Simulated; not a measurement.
# MgF2 (P4_2/mnm): Sb_F, q = −1, part 2 of 2

How does the lattice of MgF2 (P4_2/mnm) respond to Sb_F at charge −1, and which states lie at the filling edge? The model is a cell of 72 host atoms with 1 F taken out and 1 Sb put in.

Plane-wave PAW DFT, PBEsol; relaxation and single points of a defect supercell at fixed charge in a uniform background.

So far: The starting structure; Relaxation, PBEsol.

### Step 2. Relaxation, PBEsol (continued)

Level of this step: plane-wave PAW DFT, PBEsol; relaxation of all atoms of a defect supercell at fixed charge in a uniform background; PAW set soft_1.

Step by step:

| step | energy less that of the first step (eV) | largest force component (eV/Å) |
| --- | --- | --- |
| 1 | 0.0000 | 9.9276 |
| 2 | -4.8563 | 4.7393 |
| 3 | -7.9420 | 3.2016 |
| 4 | -9.3775 | 0.8088 |
| 5 | -9.6337 | 0.2443 |
| 6 | -9.7133 | 0.1872 |
| 7 | -9.7336 | 0.4665 |
| 8 | -9.7971 | 0.5610 |
| 9 | -9.9632 | 0.3985 |
| 10 | -10.1680 | 0.2220 |
| 11 | -10.2184 | 0.2902 |
| 12 | -10.3445 | 0.2464 |
| 13 | -10.3437 | 0.3173 |
| 14 | -10.3781 | 0.0567 |
| 15 | -10.3815 | 0.0571 |
| 16 | -10.3827 | 0.0211 |
| 17 | -10.3829 | 0.0036 |

Relaxation step 13 was tried and not accepted.

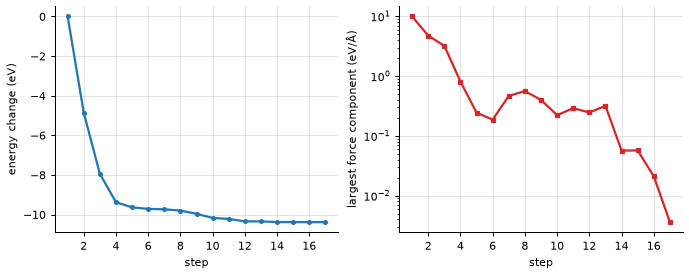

Energy and largest force along the relaxation.

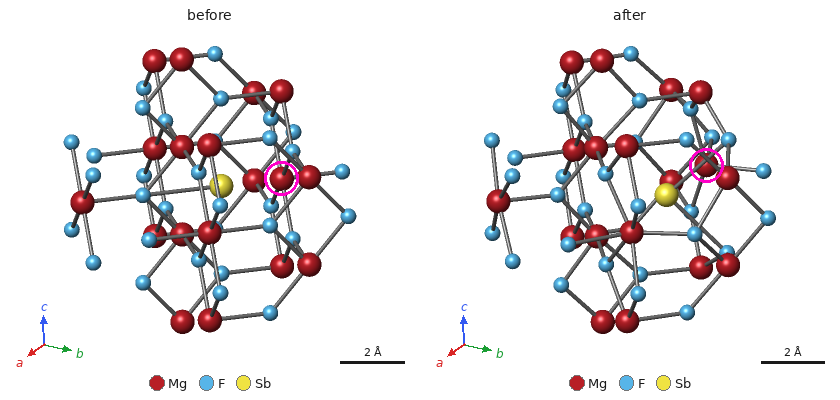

Before and after: the atoms that start within 5 Å of the centre. Mg25, which moves most, is ringed if it is among them.

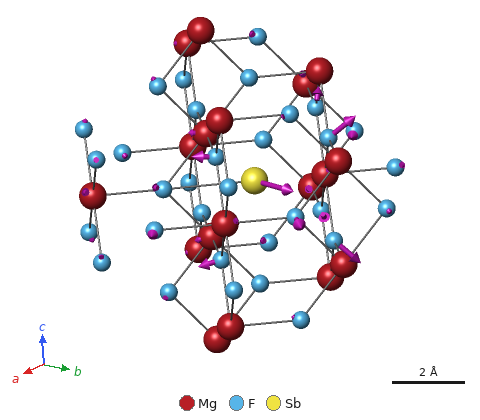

Displacements in the relaxation from the typed sites near the centre, exaggerated, the mean shift taken out; the longest in the cell stands for 1.10 Å.

The atoms that moved most (Å, from the sites as typed, ahead of the random displacement, the mean shift of all atoms taken out):

| atom | dx | dy | dz | length |
| --- | --- | --- | --- | --- |
| Mg25 | -1.037 | -0.376 | 0.002 | 1.103 |
| Sb28 | 0.160 | 1.051 | 0.017 | 1.064 |
| F33 | -0.242 | 0.502 | 0.463 | 0.724 |
| F27 | -0.204 | 0.455 | -0.436 | 0.663 |
| F66 | 0.406 | 0.444 | -0.015 | 0.601 |
| F71 | 0.337 | -0.260 | 0.065 | 0.430 |
| F65 | 0.330 | -0.250 | -0.065 | 0.419 |
| F35 | -0.206 | -0.083 | 0.280 | 0.357 |

The largest force component ends at 0.0036 eV/Å, within the tolerance of 0.02 eV/Å. The energy fell by 10.38 eV, counted from the randomly displaced start.

Neighbours of Sb28 at the end:

| atom | distance (Å) |
| --- | --- |
| Mg25 | 2.605 |
| Mg68 | 2.735 |
| Mg62 | 2.739 |
| F27 | 2.766 |
| F33 | 2.802 |
| Mg61 | 2.985 |
| F66 | 3.026 |
| F71 | 3.065 |
| F65 | 3.074 |

### Step 3. Single point on the relaxed structure

The relaxed structure is kept and the sampling changed to a 2×2×2 shifted mesh. This run also reports how far each state near the gap is spread, and the spin density at the nuclei.

The sampling is now a 2×2×2 shifted mesh.

Input file qm1_M1.point/input.yaml:

```yaml
crystal:
  checkpoint: "../qm1_M1.relax.run"
  host: checkpoint
total_charge: -1
basis:
  ecutwfc: 420
  xc_grid: 2
hamiltonian:
  xc: pbesol
  pseudopotentials: { kind: paw, paw: { folder: soft_1 }, xc_functional: pbe }
kpoints:
  mp_grid: { grid: [2, 2, 2], shift: [0.5, 0.5, 0.5] }
magnetization:
  spin_polarized: true
  initial_magnetization: 1
  spin_locking: { lock_magnetization: hard }
scf:
  occupations: { method: fermi_dirac, width: 0.01 }
  max_iter: 100
output:
  forces: true
  eigenvalues: true
  charged_corrections:
    epsilon: [2.03, 2.03, 2.06]
    static_epsilon: [5.73, 5.73, 4.84]
    defect_position: [0.401731, 0.598269, 0.5]
  eigenstates: { localisation: true }
  populations: true
  efg: {}
checkpoint:
  read: "../qm1_M1.relax.run"
  write: "../qm1_M1.point.run"
  compress: false
  write_wavefunctions: false
  write_every: 100000
```

On the command line:

```sh
$ dft run input.yaml --threads 4 --pin off --max-ram 15073MiB --backend cpu --events-out ev --progress --plain --runs-dir out
```

Numbers of over 12 decimals in the logs are rounded to 6 here.

What it wrote:

```text
[...]
crystal.checkpoint: the structure is that of <dir>, a `relax` run, at its step 17: its result, under pbesol at a charge of -1 e; 72 atoms read, 0 with a starting moment; crystal.structure_sha256 for this input is
Sb: output.efg is read without spin–orbit coupling, which moves field gradients at and beside such atoms by some per cent and up to a factor of two; PAW files take it under magnetization.noncollinear and magnetization.spin_orbit
[...]
Crystal: 72 atoms, lattice volume = 791.292 Å³
Basis set: ecut = 420 eV, 15483 PW (Γ), exchange–correlation on 128×128×128 points (8 copies of the dense FFT grid, shifted against one another)
Bands: 365, of which v1, the nominal top of the filled ones, is band 293 counted from 1 (292 counted from 0)
Symmetry: 1 space group operations
[...]
k-points: 4 of 8 (time reversal used)
[...]
Stability of the state it starts from, as read at its close in the collinear treatment: not read negative (Ritz values of 1 − χ₀K, real part plus size of imaginary part, from 1.1 to 2.0, by its mixing steps under no symmetry); [...]
Starting moments: Σ|m| = 1 μB on 72 of 72 sites; this step starts from the density that it was given
[...]
iter 1 solved again at ethr=6.73e-8 eV; its pass at ethr=3.10e-3 eV (dr2=3.94e-4 eV) is discarded
[...]
SCF iter   5: F=-90022.417114 eV  HF=-90022.417114 eV  |F-HF|=7.09e-9  |Δ(HF+E_count)|=   9.37e-9  Δρ=7.81e-7 (↑7.20e-7 ↓7.81e-7)  dr2=1.21e-8  dr2_m=1.79e-10  M=1.000 μB ∫|m|=1.081 μB  ethr=1.71e-11  ⟨swp⟩=8.5  Hψ=12214  notcnv=0
SCF 1 converged in 5 iterations: F = -90022.417114 eV  dr2 = 1.21e-8
[...]
SCF converged after 5 iterations
Magnetization: 1.0000 μB (293.0000 up, 292.0000 down)
Absolute magnetization: 1.0789 μB (∫|ρ↑−ρ↓|, with the PAW one-centre terms)
[...]
Per-site moments (μB) at R_I (Å): [(9.648308291114633e-6, 0.803567), (1.2521671203552966e-5, 0.803430), (0.00040778, 0.821793), [... 69 left out ...]
Free energy (F): -90022.417114 eV
[...]
Internal energy: -90022.417114 eV  (E = F + TS)
E sigma→0 (E₀):  -90022.417114 eV
Fermi energy:    7.555317 (↑ 8.658579, ↓ 7.555315) eV
[...]
--- Forces (eV/Å), atoms counted from 1 ---
  atom   1  Mg    -0.00129239    -0.00025614    -0.00047877
  atom   2  Mg    -0.00066337     0.00068329     0.00017286
  [... 6 atoms left out ...]
  atom   9  F     -0.00001289     0.00156613     0.00027665
  [... 5 atoms left out ...]
  atom  15  F      0.00017185    -0.00072179     0.00000122
  [... 6 atoms left out ...]
  atom  22  F     -0.00046900     0.00016834     0.00227535
  [... 2 atoms left out ...]
  atom  25  Mg    -0.00225276    -0.00064858     0.00022956
  [... 2 atoms left out ...]
  atom  28  Sb     0.00279718    -0.00033977    -0.00179182
  [... 5 atoms left out ...]
  atom  34  F      0.00066721     0.00050347     0.00065745
  [... 13 atoms left out ...]
  atom  48  F     -0.00066153     0.00095496    -0.00032527
  [... 13 atoms left out ...]
  atom  62  Mg     0.00345844    -0.00101131     0.00039323
  [... 2 atoms left out ...]
  atom  65  F     -0.00173792    -0.00199389     0.00078329
  [... 2 atoms left out ...]
  atom  68  Mg    -0.00172467    -0.00061060    -0.00012000
  [... 4 atoms left out ...]
  max |Σ_I F_I| component: 4.21e-5 eV/Å
--- PAW observables at the nuclei: V_zz in 10²¹ V/m², potentials from the cell's mean, atoms counted from 1 ---
  [... 16 lines on atoms farther from the defect left out ...]
  atom   9  F  V_zz =    -5.030969   η = 0.3089   by run symmetry: allowed
            electrostatic potential = -735.997236 V   contact ρ = 3114.903684 e/Å³   contact ρ_s (e/Å³): all electrons +0.009035, valence +0.011198
  [... 10 lines on atoms farther from the defect left out ...]
  atom  15  F  V_zz =    -5.042892   η = 0.3186   by run symmetry: allowed
[...]
atom  22  F  V_zz =    -4.925322   η = 0.5034   by run symmetry: allowed
[...]
atom  25  Mg V_zz =    +1.176431   η = 0.1467   by run symmetry: allowed
[...]
atom  28  Sb V_zz =   +62.965067   η = 0.1748   by run symmetry: allowed
[...]
atom  34  F  V_zz =    -4.992271   η = 0.5037   by run symmetry: allowed
[...]
atom  48  F  V_zz =    -4.839521   η = 0.1068   by run symmetry: allowed
[...]
atom  62  Mg V_zz =    -0.780892   η = 0.4970   by run symmetry: allowed
[...]
atom  65  F  V_zz =    -4.435312   η = 0.4014   by run symmetry: allowed
[...]
atom  68  Mg V_zz =    -0.756569   η = 0.5878   by run symmetry: allowed
[...]
F Makov-Payne    = n/a  (the rows are of the electrons' constant alone; dft place-levels tells what screens the charge)
[...]
--- Band table (eV; the first three rows and the last of 8) ---
[...]
[... further k-points left out ...]
--- Löwdin populations: 72 sites ---
  site symbol       q [e]    m [muB]
     0     Mg      8.3479     0.0001
     1     Mg      8.3469     0.0001
  [... 6 atoms left out ...]
     8      F      7.7787     0.0011
  [... 5 atoms left out ...]
    14      F      7.7785     0.0016
  [... 6 atoms left out ...]
    21      F      7.7740     0.0132
  [... 2 atoms left out ...]
    24     Mg      8.4498    -0.0053
  [... 2 atoms left out ...]
    27     Sb     16.2015     0.8116
  [... 5 atoms left out ...]
    33      F      7.7726     0.0154
  [... 13 atoms left out ...]
    47      F      7.7809     0.0008
  [... 13 atoms left out ...]
    61     Mg      8.4272     0.0149
  [... 2 atoms left out ...]
    64      F      7.7728     0.0093
  [... 2 atoms left out ...]
    67     Mg      8.4242     0.0200
  [... 4 atoms left out ...]
  spilling = 0.004446 (of n_electrons = 585.000000)
```

Wall time 2.6 min (4 threads of Intel Xeon Platinum 8175M at 2.50GHz (Skylake/Cascade Lake), shared host); peak memory 5.5 GiB; 9.8 min of CPU time.

Under PBEsol at a 2×2×2 shifted mesh the largest force component on this structure is 0.00 eV/Å.

States next to the filling edge at the first k-point, on the run's own zero (eigenstates.tsv). The participation number counts the atoms that a state is spread over, of 72; bands count from 0.

| spin | band | energy (eV) | occupation | participation | largest share on | share |
| --- | --- | --- | --- | --- | --- | --- |
| down | 286 | 2.808 | 1.00 | 3.5 | F27 | 0.50 |
| down | 287 | 2.863 | 1.00 | 4.2 | F33 | 0.41 |
| down | 288 | 2.971 | 1.00 | 4.2 | F27 | 0.36 |
| down | 289 | 3.132 | 1.00 | 4.2 | F33 | 0.43 |
| down | 290 | 6.911 | 1.00 | 3.8 | Sb28 | 0.48 |
| down | 291 | 7.149 | 1.00 | 4.1 | Sb28 | 0.46 |
| down | 292 | 7.962 | 0.00 | 3.7 | Sb28 | 0.50 |
| down | 293 | 10.280 | 0.00 | 65.0 | F12 | 0.03 |
| down | 294 | 11.393 | 0.00 | 51.0 | F12 | 0.04 |
| down | 295 | 11.461 | 0.00 | 58.1 | F15 | 0.03 |
| down | 296 | 11.611 | 0.00 | 56.8 | F51 | 0.04 |
| up | 287 | 2.818 | 1.00 | 4.8 | F27 | 0.32 |
| up | 288 | 2.917 | 1.00 | 4.4 | F27 | 0.35 |
| up | 289 | 3.049 | 1.00 | 3.8 | F33 | 0.47 |
| up | 290 | 6.726 | 1.00 | 3.8 | Sb28 | 0.49 |
| up | 291 | 6.954 | 1.00 | 4.1 | Sb28 | 0.46 |
| up | 292 | 7.070 | 1.00 | 3.5 | Sb28 | 0.52 |
| up | 293 | 10.263 | 0.00 | 65.5 | F12 | 0.03 |
| up | 294 | 11.375 | 0.00 | 50.3 | F12 | 0.04 |
| up | 295 | 11.442 | 0.00 | 58.1 | F64 | 0.03 |
| up | 296 | 11.585 | 0.00 | 56.9 | F51 | 0.04 |
| up | 297 | 12.191 | 0.00 | 47.7 | Sb28 | 0.05 |

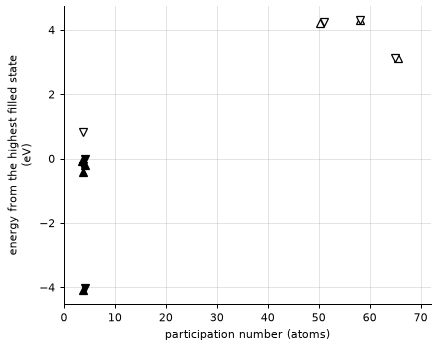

States next to the filling edge at the first k-point: energy against spread. Filled marks are occupied, open marks empty; triangles up and down are the spins.

Under PBEsol at the first k-point of a 2×2×2 shifted mesh, the highest filled state is spin down, spread over 4 of 72 atoms, and the lowest empty one, 0.81 eV above it, is spin down, spread over 4 of 72 atoms.

Valence electrons by atom (Löwdin), nearest atoms first, with the excess over far atoms of the same element, which can also hold differences between inequivalent host sites (the log counts sites from 0):

| atom | distance from the centre (Å) | electrons | excess |
| --- | --- | --- | --- |
| Sb28 | 1.07 | 16.201 | - |
| Mg62 | 2.12 | 8.427 | 0.079 |
| Mg68 | 2.14 | 8.424 | 0.076 |
| Mg25 | 2.65 | 8.450 | 0.102 |
| F48 | 2.70 | 7.781 | 0.003 |
| F15 | 2.83 | 7.778 | 0.001 |
| F9 | 2.83 | 7.779 | 0.001 |
| F22 | 3.06 | 7.774 | -0.004 |

The largest moments in the atoms' spheres: Sb28 0.26, F27 0.03, F33 0.03, F34 0.02, F22 0.02, F71 0.01 μB.

Contact couplings A = (2/3) μ0 ge μB gN μN ρs / (2S h), for each element's most abundant magnetic isotope:

| atom | isotope | distance from the centre (Å) | contact spin density (e/Å³) | A (MHz) |
| --- | --- | --- | --- | --- |
| F34 | 19F | 3.06 | 0.425 | 264.9 |
| F22 | 19F | 3.06 | 0.366 | 228.0 |
| F27 | 19F | 3.47 | 0.355 | 221.5 |
| F33 | 19F | 3.54 | 0.250 | 155.8 |
| Sb28 | 121Sb | 1.07 | -0.799 | -127.4 |
| F71 | 19F | 3.11 | 0.163 | 101.9 |
| F65 | 19F | 3.10 | 0.154 | 95.9 |
| F35 | 19F | 3.13 | 0.0761 | 47.4 |
| F29 | 19F | 3.13 | 0.0738 | 46.0 |
| F66 | 19F | 3.95 | -0.0378 | -23.6 |

### Step 4. Outcome

```yaml
charge: −1
total_moment: 1.00 μB, locked in the input
energy_gained_in_the_first_finished_relaxation_of_this_state_as_set_up: 10.38 eV, from the randomly displaced start
largest_displacement_from_the_ideal_sites: 1.10 Å
neighbours_of_sb28: Mg 2.60, Mg 2.73, Mg 2.74, F 2.77, F 2.80, Mg 2.99, F 3.03 Å
move_of_sb28_off_its_site: 1.06 Å
highest_filled_state_at_the_first_k_point: spin down, spread over 4 of 72 atoms
lowest_empty_state_at_the_first_k_point: 0.81 eV above it, spin down, spread over 4 of 72 atoms
largest_contact_hyperfine_coupling: 265 MHz (19F, F34)
```

**Reading.** At charge −1 the cell relaxes by 10.38 eV from its start (a figure that depends in part on that start) in its first finished relaxation; after the last one (PBEsol) atoms stand up to 1.10 Å from the ideal sites; at the first k-point the highest filled state is spread over 4 of 72 atoms and the lowest empty one lies 0.81 eV above it. The energy fell by 10.383 eV from the randomly displaced start; against the sites as typed, Mg25 ends farthest off, by 1.10 Å, once the mean shift is taken out. Sb28 ends 1.07 Å from where it was put, so the defect's name tells the start alone. What this leaves open: PBEsol makes the gap too small and tends to spread out bound carriers; spin–orbit coupling, which can matter with heavy atoms, is left out.

[Logs are printed without paths, hosts, clocks, repeated set-up lines and the standing remarks that a program may print on its own settings, such as how far it seeks lower states.]

[Hosts, paths, dates, database ids (printed as entryN), source tags and the programs' standing remarks are cut or masked in the printed files.]

[A defect's name tells the site on which it was built; relaxed atoms can leave that site.]

[For some hosts the program warned that the k-mesh of the response run may be too coarse for force constants and the static dielectric constant; such warnings are not shown here.]
